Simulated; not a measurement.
# Run report: TiPd, band-structure calculation

- system: TiPd (Pm-3m, 2 atoms in the cell)
- method: DFT PBEsol, scalar-relativistic, plane waves, PAW, no spin polarisation

The structure derives from an entry of the Crystallography Open Database. Figures and captions count atoms from 1; the log counts them from 0 in places.

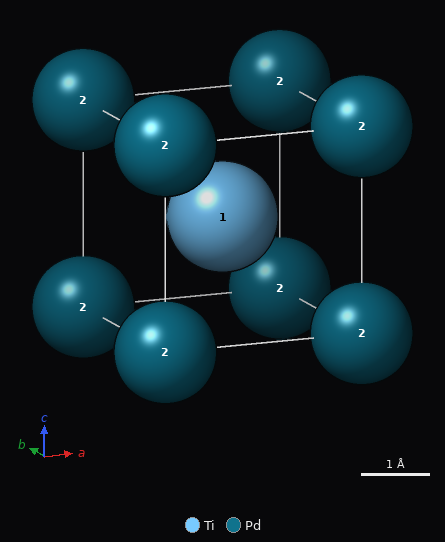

*The structure (spheres-only view of the cell of the calculation, seen slightly off an axis; atoms are numbered from 1 in the order of the input). An atom can appear more than once, as a periodic image.*

## Summary

| quantity | value |
| --- | --- |
| outcome | converged |
| space group (tolerance 0.01 Å) | Pm-3m (221) |
| electrons treated | 30 |
| free energy | −9381.5125 eV |
| Fermi energy | 17.793 eV |
| gap on the k-point mesh | none (metallic) |
| pressure | 0.01 GPa |
| largest force (length of the vector) | under 0.001 eV/Å |
| hardware | 1 thread of AMD EPYC (Zen 5), 16 GiB of memory available, shared host |
| wall time | 12 s |
| peak memory | 0.45 GiB |

## The input
```yaml
crystal:
  lattice:
    - [3.1318966124, 0.0, 0.0]
    - [0.0, 3.1318966124, 0.0]
    - [0.0, 0.0, 3.1318966124]
  atoms:
    - { symbol: Ti, position: [0.5, 0.5, 0.5] }
    - { symbol: Pd, position: [0.0, 0.0, 0.0] }
basis:
  ecutwfc: 420
kpoints:
  mp_grid: { grid: [14, 14, 14] }
  band_path:
    path:
      - [[0.0, 0.0, 0.0], [0.0, 0.5, 0.0], [0.5, 0.5, 0.0], [0.0, 0.0, 0.0], [0.5, 0.5, 0.5], [0.0, 0.5, 0.0]]
      - [[0.5, 0.5, 0.5], [0.5, 0.5, 0.0]]
    npoints: 14
hamiltonian:
  xc: pbesol
scf:
  occupations: { method: gaussian, width: 0.1 }
  n_extra_bands: 6
output:
  forces: true
  stress: true
  eigenvalues: true
  populations: true
  dos: { projected: true, de: 0.02, nscf_kmesh: { grid: [21, 21, 21] } }
  bader: true
  write_density: true
  write_potential: true
  elf: true
  volumetric_format: npy
```

Run as:
```bash
dft run input.yaml --threads 1 --pin off --max-ram 2560MiB --backend cpu --events-out ev --progress --plain --runs-dir out
```

## The program's output
```
scf.n_extra_bands = 6 over 15 filled bands (N_el = 30.0): the run solves 21 bands
Engine: dft, x86_64-unknown-linux-gnu
Pseudopotentials: kind: paw
Pseudopotential: Ti, paw, valence charge 12, recommended cutoff 420 eV (normal), Ti.paw
Pseudopotential: Pd, paw, valence charge 18, recommended cutoff 420 eV (normal), Pd.paw
Functional definition: PBEsol
  exchange = pbesol_x
  correlation = pbesol_c
Crystal: 2 atoms, lattice volume = 30.720 Å³
Basis set: ecut = 420 eV, 619 PW (Γ), exchange–correlation on 48×48×48 points (8 copies of the dense FFT grid, shifted against one another)
Bands: 21, of which v1, the nominal top of the filled ones, is band 15 counted from 1 (14 counted from 0)
Symmetry: 48 space group operations
Space group: Pm-3m (ITA 221), of the structure as read, at distance tolerance 3.1e-5 Å
k-points: 120 of 2744
Non-local potential: Ti, projectors of the file, l = 0: 3, l = 1: 2, l = 2: 3, l = 3: 1
Non-local potential: Pd, projectors of the file, l = 0: 2, l = 1: 2, l = 2: 2, l = 3: 1
PAW form: soft (Blöchl's): semilocal exchange-correlation on the pseudo side does not see the compensation charge
PAW frozen core: Ti, regenerated for the run's functional, and the local potential with it (the file was generated under x = pbe(κ = 0.804, μ = 0.2195149727645171), c = pbe(β = 0.06672455060314922))
PAW frozen core: Pd, regenerated for the run's functional, and the local potential with it (the file was generated under x = pbe(κ = 0.804, μ = 0.2195149727645171), c = pbe(β = 0.06672455060314922))
PAW one-centre angular grid: Ti, 590 points (default); XC on 64 Gauss nodes
PAW one-centre angular grid: Pd, 590 points (default); XC on 64 Gauss nodes
Initial density: superposition of atomic densities (neutral atoms: chi_scale 0, normalization atom), corrected by the library's trained network
Initial wavefunctions: pseudopotential atomic-orbital guess
Functional: x = pbesol(κ = 0.804, μ = 0.12345679012345678), c = pbesol(β = 0.046)
SCF iter   1: F=—  HF=-9381.519409 eV  |F-HF|=—  |Δ(HF+E_count)|=         —  Δρ=9.69e-3  dr2=2.82e-2  ethr=1.77e-3  ⟨swp⟩=5.0  Hψ=10984  notcnv=0  defer=2
preconditioner: auto → none  [metal: Δε(μ)=0.007 eV  Ē_g=6.605 eV  σ=0.100 eV  W_gap=0.04  n_scr=6 (ndim 8)  ℏωp=25.1 eV  f_vac=0.000  D(μ)=3.68/eV (n_scr^D=56)  sad-step TF]
SCF iter   2: F=—  HF=-9381.514225 eV  |F-HF|=—  |Δ(HF+E_count)|=   5.18e-3  Δρ=4.55e-3  dr2=6.56e-3  ethr=9.39e-5  ⟨swp⟩=2.0  Hψ=3870  notcnv=0  defer=12
SCF iter   3: F=—  HF=-9381.512496 eV  |F-HF|=—  |Δ(HF+E_count)|=   1.73e-3  Δρ=4.07e-4  dr2=6.70e-5  ethr=2.19e-5  ⟨swp⟩=2.0  Hψ=3170  notcnv=0  defer=19
SCF iter   4: F=—  HF=-9381.512486 eV  |F-HF|=—  |Δ(HF+E_count)|=   9.64e-6  Δρ=6.00e-5  dr2=5.52e-7  ethr=2.23e-7  ⟨swp⟩=2.2  Hψ=3471  notcnv=0  defer=19
iter 5 did not close the SCF: its close was put off for the readings that it lacked (scf_convergence_deferred on its scf_iter line)
SCF iter   5: F=-9381.512486 eV  HF=-9381.512486 eV  |F-HF|=2.37e-8  |Δ(HF+E_count)|=   1.33e-7  Δρ=1.21e-5  dr2=4.14e-8  ethr=1.84e-9  ⟨swp⟩=2.0  Hψ=4037  notcnv=0  defer=19
SCF iter   6: F=-9381.512486 eV  HF=-9381.512486 eV  |F-HF|=2.98e-10  |Δ(HF+E_count)|=   3.56e-9  Δρ=1.17e-6  dr2=3.39e-10  ethr=1.38e-10  ⟨swp⟩=7.4  Hψ=14033  notcnv=0
SCF 1 converged in 6 iterations: F = -9381.512486 eV  dr2 = 3.39e-10
  greatest PAW one-centre occupation: 0.999 electrons in one spin orbital (limit 2), on the Ti atom at site 0 (counted from 0), in its partial waves of l = 0
```

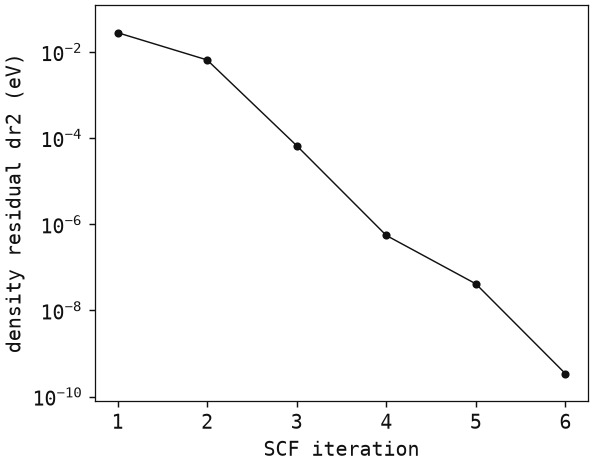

*Convergence of the self-consistent field: density residual dr2 against the SCF iteration.*

The residual falls at every step.

```
NSCF: frozen V_eff on 86 k-points
NSCF: frozen V_eff on 286 k-points
SCF converged after 6 iterations
Free energy (F): -9381.512486 eV
Harris-Foulkes:  -9381.512486 eV  (|F-HF|=2.98e-10)
Internal energy: -9381.493679 eV  (E = F + TS)
E sigma→0 (E₀):  -9381.503082 eV
Entropy (-TS):   -0.018807 eV (-9.404 meV/atom)
Fermi energy:    17.792679 eV
--- Per-component energies (eV) ---
  E_band       = -306.091329
  E_kinetic    = 786.778764
  E_local      = -2661.840729  (includes V_loc(G=0)·N_el)
  E_nonlocal   = 225.922213
  E_hartree    = 1088.234723
  E_xc         = -265.806940
  E_vxc        = -334.554673  (∫ρ·V_xc dr)
  E_paw        = -4706.245575  (= ΣΔE_a)
  E_vpaw       = -498.867449  (= ΣTr[D̂ρ^β])
  E_aug_tail   = 0.000365  (compensation charges beyond the density's cutoff)
  E_ewald      = -3848.978409
  E_core_change = 0.441908  (= ΣΔE_core)
  E_smearing   = -0.018807  (= −TS)
  E_closure    = 0.000000  (closes the sum)
  Σ components = -9381.512486   (vs F -9381.512486, Δ=0.00e0)
--- Forces (eV/Å), atoms counted from 1 ---
  atom   1  Ti     0.00000000     0.00000000     0.00000000
  atom   2  Pd    -0.00000000    -0.00000000     0.00000000
  max |Σ_I F_I| component: 7.31e-29 eV/Å
--- Stress (GPa, compression-positive) ---
        0.013712       0.000000       0.000000
        0.000000       0.013712       0.000000
        0.000000       0.000000       0.013712
  P = ⅓ Tr σ = 0.0137 GPa (0.137 kbar)
--- Band table (eV; the first three rows and the last of 120) ---
  k-point 0: bands = ["-67.3988", "-39.4203", "-33.1154", "-33.1154", "-33.1154", "-15.6777", "-15.6777", "-15.6777", "10.2109", "12.3653", "12.3653", "14.6246", "14.6246", "14.6246", "18.2616", "18.2616", "20.0539", "20.0539", "20.0539", "25.9425", "25.9425"]
  k-point 1: bands = ["-67.3987", "-39.4196", "-33.1177", "-33.1152", "-33.1152", "-15.6875", "-15.6773", "-15.6773", "10.3074", "12.4016", "12.4232", "14.6077", "14.6077", "14.6431", "18.2011", "18.2836", "19.9162", "19.9162", "20.0232", "25.5071", "26.1974"]
  k-point 2: bands = ["-67.3983", "-39.4178", "-33.1241", "-33.1145", "-33.1145", "-15.7148", "-15.6761", "-15.6761", "10.5898", "12.5071", "12.5901", "14.5608", "14.5608", "14.6959", "18.0276", "18.3369", "19.5716", "19.5716", "19.9364", "24.4649", "26.8919"]
  k-point 119: bands = ["-67.3900", "-39.3696", "-33.1576", "-33.1576", "-33.1576", "-15.8307", "-15.8307", "-15.8307", "13.2140", "13.2140", "13.2140", "15.8322", "15.8322", "15.9774", "15.9774", "15.9774", "20.2563", "20.2563", "24.7858", "26.2877", "26.2877"]
--- Löwdin populations: 2 sites ---
  site symbol       q [e]
     0     Ti     12.2171
     1     Pd     17.1989
  spilling = 0.019467 (of n_electrons = 30.000000)
--- Bader charges: 2 sites ---
  site symbol  charge [e]  shift [e]
     0     Ti      1.3052     0.0047
     1     Pd     -1.3052     0.0047
  estimated error of the sums over rays = 3.0e-4 e
```

## File bader_charges.tsv
```
# site	symbol	x_ang	y_ang	z_ang	partial_charge_e	electrons	volume_ang3	relative_density_drop	shared_charge_e	partial_wave_shift_e
# quadrature_error_electrons = 3.0e-4
0	Ti	1.5659	1.5659	1.5659	1.30516	20.69484	10.55	-	1.30516	0.00466
1	Pd	0.0000	0.0000	0.0000	-1.30516	47.30516	20.17	-	-1.30516	0.00466
```

## File populations.tsv
```
# site	symbol	l	j	q
# orbitals = lowdin
# n_electrons = 30.000000
# spilling = 0.019467
0	Ti	0_3S	-	1.964497
0	Ti	0_4S	-	1.247276
0	Ti	1_3P	-	5.996814
0	Ti	2_3D	-	3.008543
1	Pd	0_4S	-	1.994588
1	Pd	1_4P	-	5.991898
1	Pd	2_4D	-	9.212379
```

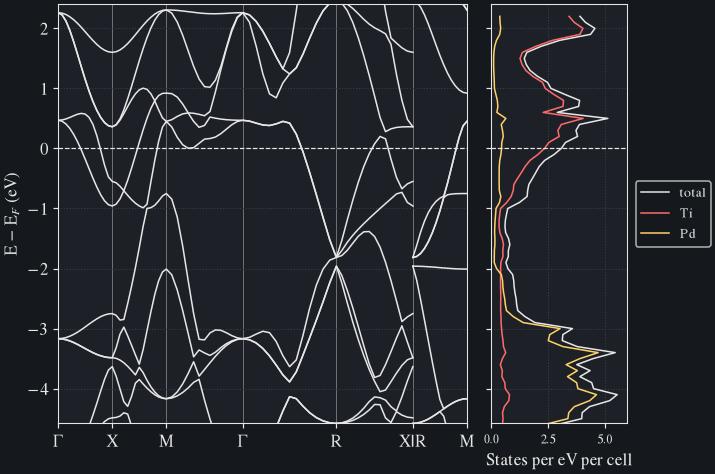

*Band structure along Γ–X–M–Γ–R–X|R–M and density of states (projected on Löwdin-orthogonalised atomic shells), with energies from the Fermi level.*

Bands cross the Fermi level: a metal at this level of theory.

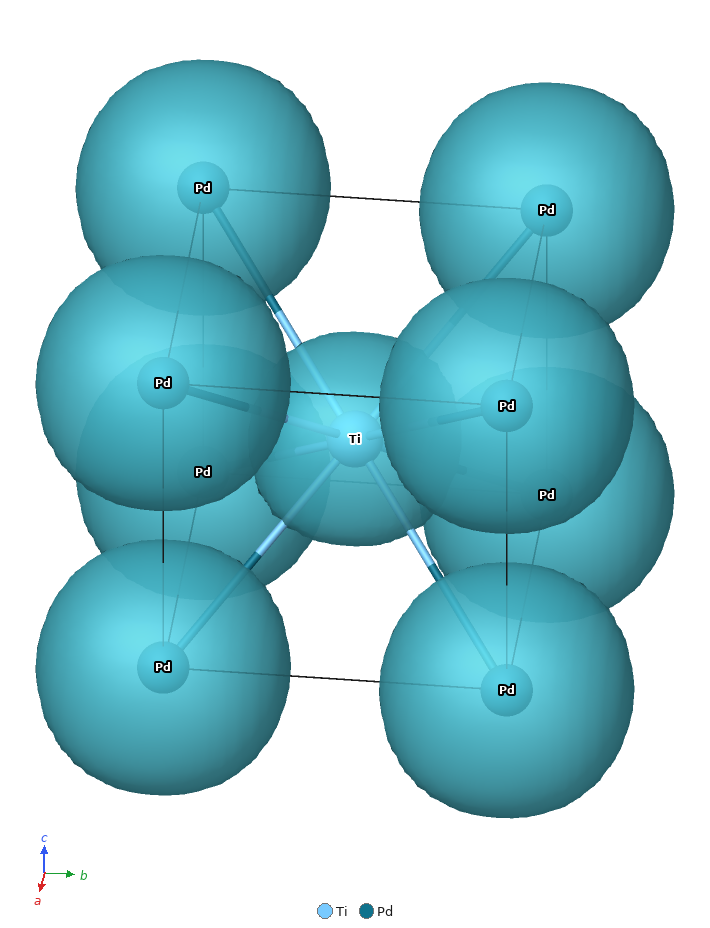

*Isosurface of the valence charge density (pseudo) at 0.4 e/Å³ (cyan), seen at an oblique angle. Sticks mark near contacts. The outline is the cell set on symmetry axes.*

At this value the density breaks into separate islands; it holds about 85 % of the electrons treated as valence (semicore included). It is pinched off along the Ti–Pd (2.71 Å) contacts. On the grid the lowest density along these lines, outside the cores, is 0.27 e/Å³ (Ti–Pd, 2.71 Å). Core electrons are frozen (PAW), so the fields are smoothed inside the atomic spheres.

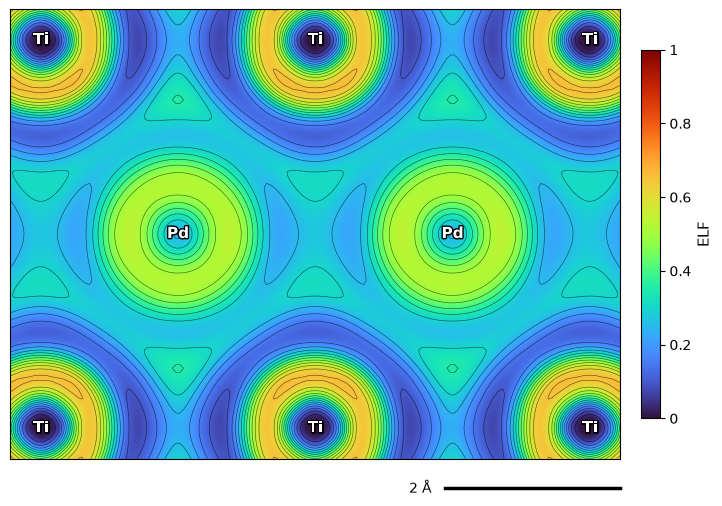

*ELF on the (101) plane of the conventional cell.*

Atoms in the plane: Ti and Pd. Ti–Pd (2.71 Å): the ELF is about 0.25 at the midpoint; no localised pair between them. The strong features right at Ti and Pd lie inside the PAW spheres (semicore, d or f shells) and say nothing about bonding.
